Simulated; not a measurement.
# The crystal structure of CdAs₂

CdAs₂ in the tetragonal space group I4₁22, with a = 7.952 Å and c = 4.665 Å. Cell and atoms were relaxed with PBEsol.

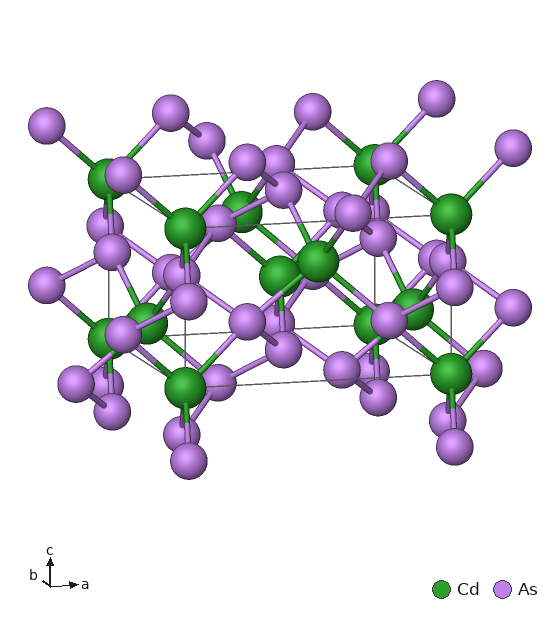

The frame is the conventional cell. Atoms beyond the cell are drawn where they complete the neighbours of those inside.

Each Cd has four As neighbours, 2.69 Å away. Each As is bound to two As and two Cd. The bonds link all atoms into one three-dimensional net.

The conventional cell holds 4 formula units in 295.0 Å³, which makes a density of 5.91 g/cm³.

Run time: 59 s on 4 threads of AMD EPYC 7571, shared host (cell relaxation, PBEsol, CdAs2, 6 atoms, k-mesh 8×8×8, cutoff 420 eV).
